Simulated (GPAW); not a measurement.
# In K edge of InCl (Cmcm): cell size and cost

How large a supercell does the In K edge of InCl (Cmcm) need, and what does it cost? The absorber has 1 Cl at 2.82 Å and 4 Cl at 3.16 Å (distorted square pyramidal, site symmetry m2m).

The runs were made apart and are set side by side; the one with the holes farthest apart serves as the reference. All curves get a further Gaussian of 1.5 eV full width, so that line shapes and meshes matter less.

## 1. Cost and result by level

| run | hole distance (Å) | k mesh | core time | raw zero (eV) | zero less the added terms (eV) | r.m.s. from the reference after the best shift (%) |
| --- | --- | --- | --- | --- | --- | --- |
| GPAW LDA, 8 atoms | 6.2 | 3×3×3 | 2.6 min | 27994.0 | - | 1 |
| GPAW LDA, 16 atoms | 7.9 | 2×2×2 | 29 min | 27994.3 | - | - |

Times are from shared hosts.

| E (eV) | GPAW LDA, 8 atoms | GPAW LDA, 16 atoms |
| --- | --- | --- |
| -2.0 | 0.93 | 1.05 |
| -0.5 | 1.28 | 1.37 |
| 1.0 | 1.50 | 1.54 |
| 2.5 | 1.51 | 1.49 |
| 4.0 | 1.35 | 1.29 |
| 5.5 | 1.11 | 1.05 |
| 7.0 | 0.90 | 0.87 |
| 8.5 | 0.79 | 0.78 |
| 10.0 | 0.75 | 0.77 |
| 11.5 | 0.78 | 0.80 |
| 13.0 | 0.82 | 0.85 |
| 14.5 | 0.86 | 0.88 |
| 16.0 | 0.87 | 0.89 |
| 17.5 | 0.87 | 0.88 |
| 19.0 | 0.86 | 0.87 |
| 20.5 | 0.85 | 0.86 |
| 22.0 | 0.85 | 0.86 |
| 23.5 | 0.85 | 0.86 |
| 25.0 | 0.84 | 0.85 |
| 26.5 | 0.83 | 0.84 |
| 28.0 | 0.81 | 0.82 |
| 29.5 | 0.80 | 0.82 |
| 31.0 | 0.81 | 0.82 |

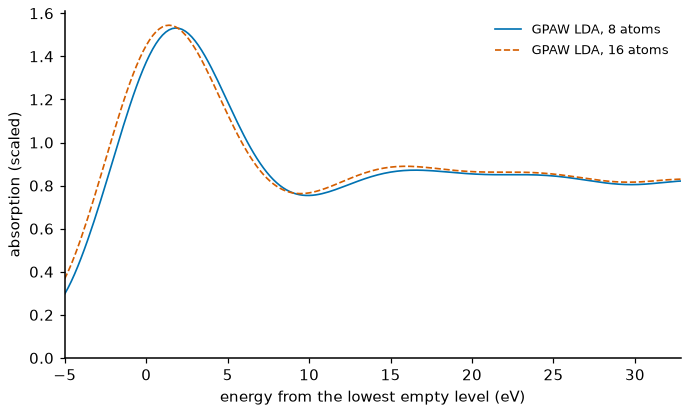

The spectra after the common broadening.

## 2. Reading

The smallest cell differs from the reference by 1 % r.m.s. after a shift of 0.4 eV at 0.092 of its cost, so it already gives the shape. Its highest intensity below 24 eV lies at 1.8 eV against 1.4 eV. Whether the reference itself is converged wasn't tested.

The script folds with a Gaussian, whereas the core hole's own line is a Lorentzian, so the onset is too steep and the first peak too high. Lifetime broadening is put in by hand, and intensities beyond about 20 eV depend on it. Some cells keep the holes under 6.5 Å apart, so shapes are probably not fully converged. The structures are entries of the Materials Project (computed), used as given.

Wall times in the study that this comes from, which may hold more runs than are used here (GPAW, LDA, InCl), on shared hosts:

| run | atoms | k-mesh | cutoff | spectrum's k-mesh | empty bands | core hole | hardware | wall time |
| --- | --- | --- | --- | --- | --- | --- | --- | --- |
| SCF | 4 | 6×6×6 | 430 eV | – | – | – | 4 MPI ranks of Arm Neoverse V1 | 25 s |
| SCF | 16 | 2×2×2 | 430 eV | – | – | – | 4 MPI ranks of Arm Neoverse V1 | 62 s |
| core-level spectrum | 16 | 2×2×2 | 430 eV | 2×2×2 | 281 | FCH | 4 MPI ranks of Arm Neoverse V1 | 7.2 min |
| SCF | 4 | 6×6×6 | 430 eV | – | – | – | 4 MPI ranks of AMD EPYC 9R14 (Zen 4) | 13 s |
| SCF | 8 | 3×3×3 | 430 eV | – | – | – | 4 MPI ranks of AMD EPYC 9R14 (Zen 4) | 12 s |
| core-level spectrum | 8 | 3×3×3 | 430 eV | 3×3×3 | 142 | FCH | 4 MPI ranks of AMD EPYC 9R14 (Zen 4) | 40 s |
| SCF | 8 | 3×3×3 | 300 eV | – | – | – | 4 MPI ranks of AMD EPYC 9R14 (Zen 4) | 8.4 s |

[Hosts, paths, dates, database ids (printed as entryN), source tags and the programs' standing remarks are cut or masked in the printed files.]
